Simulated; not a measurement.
# Single-point calculation of YCo₂B₂

System: YCo₂B₂ (5 atoms in the cell).
Method: DFT PBEsol, scalar-relativistic, plane waves, PAW, no spin polarisation.

The structure derives from an entry of the Crystallography Open Database. It belongs to a series of runs on one base structure; here: the database's cell and atoms. Figures and captions count atoms from 1; the log counts them from 0 in places.

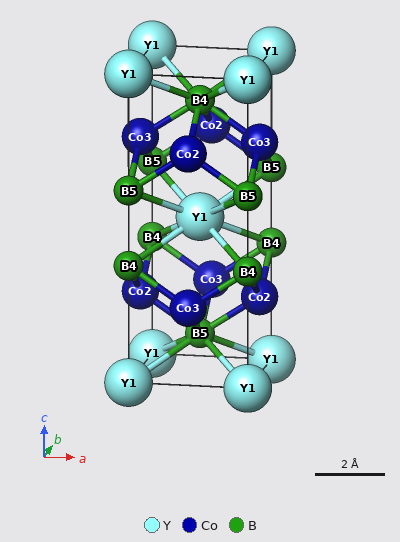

Figure 1. The structure (ball-and-stick view of the cell 2 times as large as that of the calculation, set on its symmetry axes, seen slightly off an axis; atoms are numbered from 1 in the order of the input). An atom can appear more than once, as a periodic image.

## Input file
```yaml
crystal:
  lattice:
    - [-1.7815, 1.7815, 4.665]
    - [1.7815, -1.7815, 4.665]
    - [1.7815, 1.7815, -4.665]
  atoms:
    - { symbol: "Y", position: [0.0, 0.0, 0.0] }
    - { symbol: Co, position: [0.75, 0.25, 0.5] }
    - { symbol: Co, position: [0.25, 0.75, 0.5] }
    - { symbol: B, position: [0.378, 0.378, 0.0] }
    - { symbol: B, position: [0.622, 0.622, 0.0] }
basis:
  ecutwfc: 420
kpoints:
  mp_grid: { grid: [14, 14, 14] }
hamiltonian:
  xc: pbesol
scf:
  occupations: { method: gaussian, width: 0.1 }
output:
  forces: true
  stress: true
  eigenvalues: true
  populations: true
  write_density: true
  write_potential: true
  elf: true
  volumetric_format: npy
```

Machine: 1 thread of Intel Xeon (Granite Rapids), 16 GiB of memory available, shared host.

Command:
```bash
dft run input.yaml --threads 1 --pin off --max-ram 2560MiB --backend cpu --events-out ev --progress --plain --runs-dir out
```

## Log
```
Engine: dft, x86_64-unknown-linux-gnu
Pseudopotentials: kind: paw
Pseudopotential: Y, paw, valence charge 11, recommended cutoff 420 eV (normal), Y.paw
Pseudopotential: Co, paw, valence charge 17, recommended cutoff 420 eV (normal), Co.paw
Pseudopotential: B, paw, valence charge 3, recommended cutoff 420 eV (normal), B.paw
Functional definition: PBEsol
  exchange = pbesol_x
  correlation = pbesol_c
Crystal: 5 atoms, lattice volume = 59.222 Å³
Basis set: ecut = 420 eV, 1151 PW (Γ), exchange–correlation on 72×72×72 points (8 copies of the dense FFT grid, shifted against one another)
Bands: 31, of which v1, the nominal top of the filled ones, is band 26 counted from 1 (25 counted from 0)
Symmetry: 16 space group operations
Space group: I4/mmm (ITA 139), of the structure as read, at distance tolerance 3.9e-5 Å
k-points: 244 of 2744
Non-local potential: Y, projectors of the file, l = 0: 3, l = 1: 2, l = 2: 2, l = 3: 1
Non-local potential: Co, projectors of the file, l = 0: 3, l = 1: 2, l = 2: 3, l = 3: 1
Non-local potential: B, projectors of the file, l = 0: 2, l = 1: 2, l = 2: 1
PAW form: soft (Blöchl's): semilocal exchange-correlation on the pseudo side does not see the compensation charge
PAW frozen core: Y, regenerated for the run's functional, and the local potential with it (the file was generated under x = pbe(κ = 0.804, μ = 0.2195149727645171), c = pbe(β = 0.06672455060314922))
PAW frozen core: Co, regenerated for the run's functional, and the local potential with it (the file was generated under x = pbe(κ = 0.804, μ = 0.2195149727645171), c = pbe(β = 0.06672455060314922))
PAW frozen core: B, regenerated for the run's functional, and the local potential with it (the file was generated under x = pbe(κ = 0.804, μ = 0.2195149727645171), c = pbe(β = 0.06672455060314922))
PAW one-centre angular grid: Y, 590 points (default); XC on 64 Gauss nodes
PAW one-centre angular grid: Co, 590 points (default); XC on 64 Gauss nodes
PAW one-centre angular grid: B, 110 points (default); XC on 64 Gauss nodes
Initial density: superposition of atomic densities (neutral atoms: chi_scale 0, normalization atom), corrected by the library's trained network
Initial wavefunctions: pseudopotential atomic-orbital guess
Functional: x = pbesol(κ = 0.804, μ = 0.12345679012345678), c = pbesol(β = 0.046)
SCF iter   1: F=—  HF=-14288.961454 eV  |F-HF|=—  |Δ(HF+E_count)|=         —  Δρ=1.65e-2  dr2=9.96e-2  ethr=1.77e-3  ⟨swp⟩=5.6  Hψ=27983  notcnv=0
preconditioner: auto → Kerker (q_TF=auto, 2.661 Å⁻¹)  [metal: Δε(μ)=0.003 eV  Ē_g=8.733 eV  σ=0.100 eV  W_gap=0.02  n_scr=14 (ndim 8)  ℏωp=27.7 eV  f_vac=0.000  D(μ)=2.94/eV (n_scr^D=32)]
SCF iter   2: F=—  HF=-14288.950787 eV  |F-HF|=—  |Δ(HF+E_count)|=   1.07e-2  Δρ=4.45e-3  dr2=8.70e-3  ethr=1.95e-4  ⟨swp⟩=2.0  Hψ=10507  notcnv=0  defer=101
SCF iter   3: F=—  HF=-14288.949348 eV  |F-HF|=—  |Δ(HF+E_count)|=   1.44e-3  Δρ=9.26e-4  dr2=7.20e-4  ethr=1.71e-5  ⟨swp⟩=2.5  Hψ=11772  notcnv=0  defer=101
SCF iter   4: F=—  HF=-14288.949133 eV  |F-HF|=—  |Δ(HF+E_count)|=   2.16e-4  Δρ=3.10e-4  dr2=6.06e-5  ethr=1.41e-6  ⟨swp⟩=2.0  Hψ=10474  notcnv=0  defer=101
SCF iter   5: F=—  HF=-14288.949124 eV  |F-HF|=—  |Δ(HF+E_count)|=   9.01e-6  Δρ=1.75e-4  dr2=9.44e-6  ethr=1.19e-7  ⟨swp⟩=2.4  Hψ=11433  notcnv=0  defer=101
SCF iter   6: F=—  HF=-14288.949121 eV  |F-HF|=—  |Δ(HF+E_count)|=   2.56e-6  Δρ=3.06e-5  dr2=5.09e-7  ethr=1.85e-8  ⟨swp⟩=2.3  Hψ=11290  notcnv=0  defer=101
SCF iter   7: F=—  HF=-14288.949121 eV  |F-HF|=—  |Δ(HF+E_count)|=   1.11e-7  Δρ=1.69e-5  dr2=1.43e-7  ethr=1.96e-10  ⟨swp⟩=10.7  Hψ=49174  notcnv=0
SCF iter   8: F=-14288.949121 eV  HF=-14288.949121 eV  |F-HF|=4.50e-9  |Δ(HF+E_count)|=   2.31e-8  Δρ=3.69e-6  dr2=7.59e-9  ethr=1.96e-10  ⟨swp⟩=7.4  Hψ=42865  notcnv=0
SCF 1 converged in 8 iterations: F = -14288.949121 eV  dr2 = 7.59e-9
  greatest PAW one-centre occupation: 1.000 electrons in one spin orbital (limit 2), on the Co atom at site 2 (counted from 0), in its partial waves of l = 0
SCF converged after 8 iterations
Free energy (F): -14288.949121 eV
Harris-Foulkes:  -14288.949121 eV  (|F-HF|=4.50e-9)
Internal energy: -14288.934891 eV  (E = F + TS)
E sigma→0 (E₀):  -14288.942006 eV
Entropy (-TS):   -0.014230 eV (-2.846 meV/atom)
Fermi energy:    14.094594 eV
--- Per-component energies (eV) ---
  E_band       = -640.541693
  E_kinetic    = 1307.567042
  E_local      = -8212.600369  (includes V_loc(G=0)·N_el)
  E_nonlocal   = 980.360538
  E_hartree    = 3499.166903
  E_xc         = -552.460373
  E_vxc        = -685.216863  (∫ρ·V_xc dr)
  E_paw        = -5886.009733  (= ΣΔE_a)
  E_vpaw       = -1028.976766  (= ΣTr[D̂ρ^β])
  E_aug_tail   = 0.000088  (compensation charges beyond the density's cutoff)
  E_ewald      = -5425.514019
  E_core_change = 0.555033  (= ΣΔE_core)
  E_smearing   = -0.014230  (= −TS)
  E_closure    = -0.000000  (closes the sum)
  Σ components = -14288.949121   (vs F -14288.949121, Δ=0.00e0)
--- Forces (eV/Å), atoms counted from 1 ---
  atom   1  Y     -0.00000000     0.00000000     0.00000000
  atom   2  Co    -0.00000000     0.00000000     0.00000000
  atom   3  Co     0.00000000     0.00000000    -0.00000000
  atom   4  B      0.00000000    -0.00000000    -1.48274065
  atom   5  B     -0.00000000     0.00000000     1.48274065
  max |Σ_I F_I| component: 4.44e-16 eV/Å
--- Stress (GPa, compression-positive) ---
      -12.861430       0.000000       0.000000
        0.000000     -12.861430      -0.000000
        0.000000      -0.000000     -18.515690
  P = ⅓ Tr σ = -14.7462 GPa (-147.462 kbar)
--- Band table (eV; the first three rows and the last of 244) ---
  k-point 0: bands = ["-80.3366", "-80.3047", "-43.8214", "-43.8214", "-43.7233", "-43.6913", "-43.6810", "-43.6810", "-27.2736", "-7.3907", "-7.2797", "-7.2797", "4.1659", "8.3190", "8.8302", "11.1079", "11.1079", "11.3412", "12.1868", "12.8918", "12.8918", "13.2296", "13.3982", "13.9744", "13.9744", "14.1041", "14.1995", "14.7461", "17.5223", "17.5223", "18.9362"]
  k-point 1: bands = ["-80.3358", "-80.3054", "-43.8223", "-43.8138", "-43.7225", "-43.6921", "-43.6889", "-43.6804", "-27.2708", "-7.3861", "-7.3019", "-7.2965", "4.2974", "8.3118", "8.9518", "10.9436", "11.1445", "11.4281", "12.0766", "12.6056", "13.0548", "13.2413", "13.4150", "13.8087", "13.9865", "14.0325", "14.2248", "14.9077", "16.7728", "17.7103", "19.4649"]
  k-point 2: bands = ["-80.3336", "-80.3077", "-43.8248", "-43.7926", "-43.7202", "-43.7110", "-43.6942", "-43.6785", "-27.2630", "-7.3732", "-7.3609", "-7.3435", "4.6710", "8.2998", "9.2746", "10.6048", "11.2564", "11.5759", "11.9246", "11.9523", "13.2287", "13.2294", "13.4161", "13.5644", "13.8466", "14.0592", "14.2981", "15.1192", "15.7875", "18.2118", "19.6455"]
  k-point 243: bands = ["-80.3366", "-80.3047", "-43.8214", "-43.8214", "-43.7235", "-43.6913", "-43.6810", "-43.6810", "-27.2719", "-7.4358", "-7.2780", "-7.2780", "5.6871", "5.8082", "9.7464", "10.8808", "10.8808", "11.3661", "11.8006", "12.1859", "12.6791", "12.6791", "14.1051", "14.6276", "14.7129", "14.7129", "14.7461", "15.8213", "18.0657", "18.0657", "18.8098"]
--- Löwdin populations: 5 sites ---
  site symbol       q [e]
     0      Y     10.5339
     1     Co     16.3674
     2     Co     16.3674
     3      B      3.7195
     4      B      3.7195
  spilling = 0.005733 (of n_electrons = 51.000000)
```

## File populations.tsv
```
# site	symbol	l	j	q
# orbitals = lowdin
# n_electrons = 51.000000
# spilling = 0.005733
0	Y	0_4S	-	1.952695
0	Y	0_5S	-	0.451815
0	Y	1_4P	-	5.971393
0	Y	2_4D	-	2.158035
1	Co	0_3S	-	1.967454
1	Co	0_4S	-	0.532395
1	Co	1_3P	-	5.990684
1	Co	2_3D	-	7.876843
2	Co	0_3S	-	1.967454
2	Co	0_4S	-	0.532395
2	Co	1_3P	-	5.990684
2	Co	2_3D	-	7.876843
3	B	0_2S	-	1.085854
3	B	1_2P	-	2.633614
4	B	0_2S	-	1.085854
4	B	1_2P	-	2.633614
```

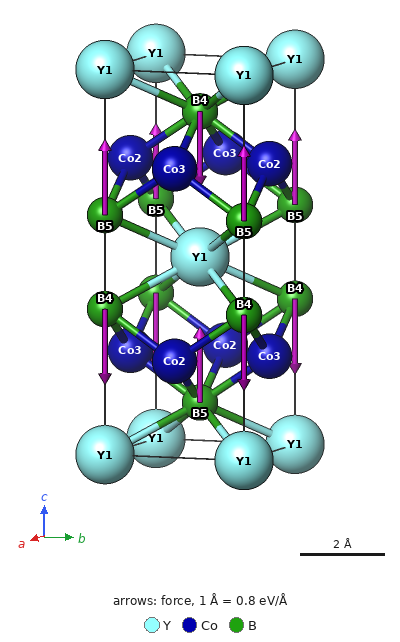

Figure 2. Forces on the atoms as pink arrows (ball-and-stick view of the cell 2 times as large as that of the calculation, set on its symmetry axes, seen slightly off an axis; atoms are numbered from 1 in the order of the input). The largest act on B4, B5 (1.48 eV/Å). The geometry is not a stationary point of this energy.

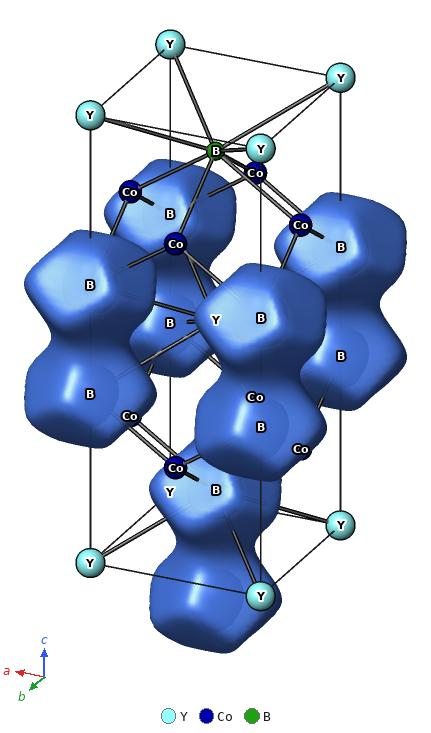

Figure 3. Isosurface of the ELF at 0.5 (blue), seen at an oblique angle. Core shells and regions of very low density are left out. Sticks mark near contacts. The outline is the cell set on symmetry axes. Values along the shortest contacts: Co–B (2.14 Å): the ELF is about 0.35 at the midpoint. Y–B (2.76 Å): the ELF peaks at about 0.70 in the valence shell of B, 0.8 Å from its nucleus, and drops to about 0.10 between the two atoms; a polar contact without a shared pair, in a metal. The fields are those of the smooth PAW valence density.

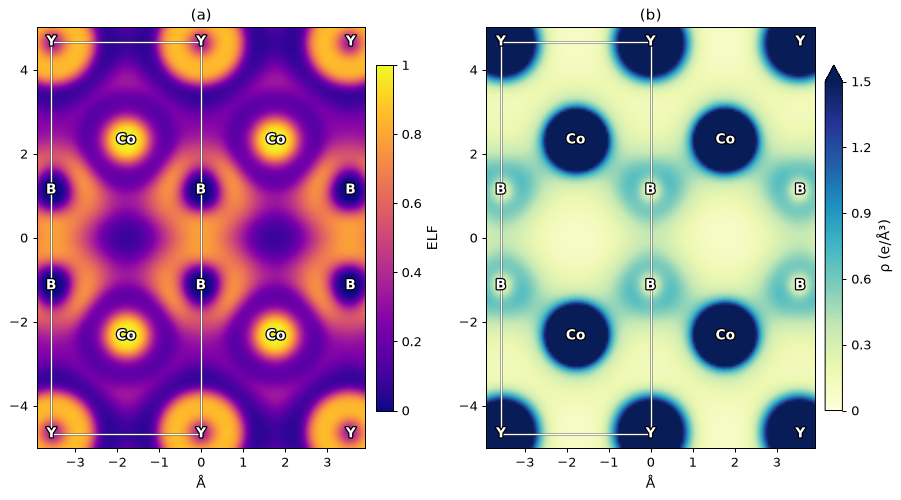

Figure 4. (a) ELF; (b) valence charge density (pseudo) on the (100) plane of the conventional cell. Atoms in the plane: Y, Co and B. Co–B (2.14 Å): ρ at the midpoint is about 0.53 e/Å³; the ELF is about 0.35 at the midpoint. Away from the nuclei the density in this plane falls to 0.09 e/Å³ at its lowest. The strong features right at Y and Co lie inside the PAW spheres (semicore, d or f shells) and say nothing about bonding.

## Results in brief

```json
{"quantity": "outcome", "value": "converged"}
{"quantity": "space group (tolerance 0.01 Å)", "value": "I4/mmm (139)"}
{"quantity": "electrons treated", "value": "51"}
{"quantity": "free energy", "value": "−14288.9491 eV"}
{"quantity": "Fermi energy", "value": "14.095 eV"}
{"quantity": "gap on the k-point mesh", "value": "none (metallic)"}
{"quantity": "pressure", "value": "−14.75 GPa"}
{"quantity": "largest force (length of the vector)", "value": "1.483 eV/Å"}
{"quantity": "wall time", "value": "18 s"}
{"quantity": "peak memory", "value": "0.66 GiB"}
```

## Remarks

The run has no spin polarisation, so a magnetic state may lie lower. The cell is under a tension of 14.7 GPa at this level, so it is not at its equilibrium volume.
